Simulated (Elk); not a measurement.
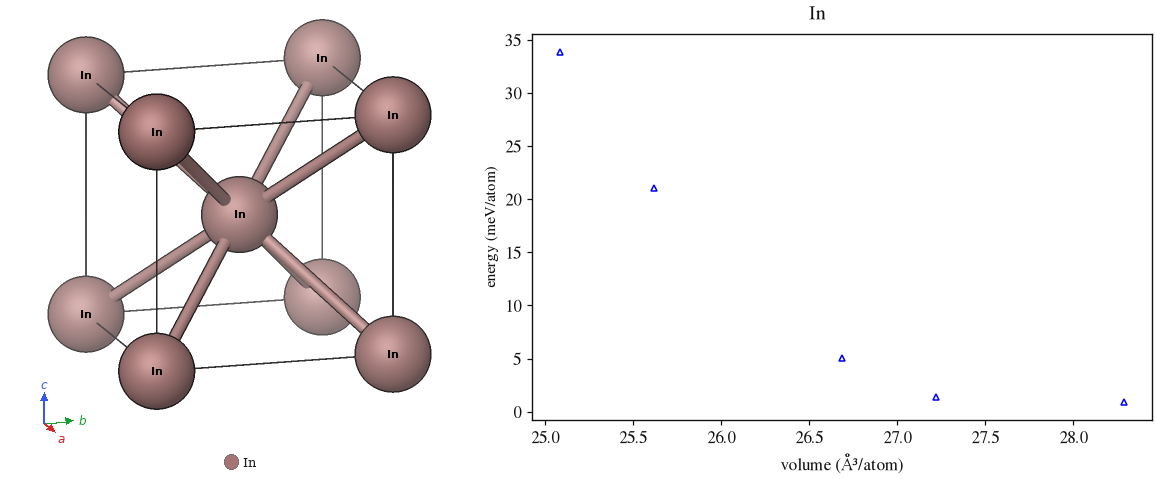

The picture above shows the energy against volume for In, space group Im-3m (No. 229). The conventional cell is drawn beside the plot.

Cell as given: a = 3.261 Å, b = 3.261 Å, c = 3.261 Å, α = 109.47°, β = 109.47°, γ = 109.47°; 1 atom.

How it was computed, with Elk 11.2.3 (patched build): all-electron LAPW DFT, no spin polarisation; energies at scaled volumes of the given cell, shape and fractions fixed, counted from the fit's minimum, third-order Birch-Murnaghan fit. Level: PBE.

```tsv
setting	value
k mesh	10×10×10
occupations	Fermi–Dirac
smearing width	0.05 eV
potentials	APW+lo converged
program settings	rgkmax 10
```

The points at volume 26.15 Å³/atom and 27.75 Å³/atom are left out of the plot. What values does the calculation give there?

| volume (Å³/atom) | energy (meV/atom) |
| --- | --- |
| 26.15 | 11.54 |
| 27.75 | −0.02 |

Time and hardware: the PBE single point behind this needed 47 s on 4 threads of Intel Xeon 6975P-C (Granite Rapids). Launch command: `OMP_NUM_THREADS=4 elk`. The host was shared, so the time is rough.
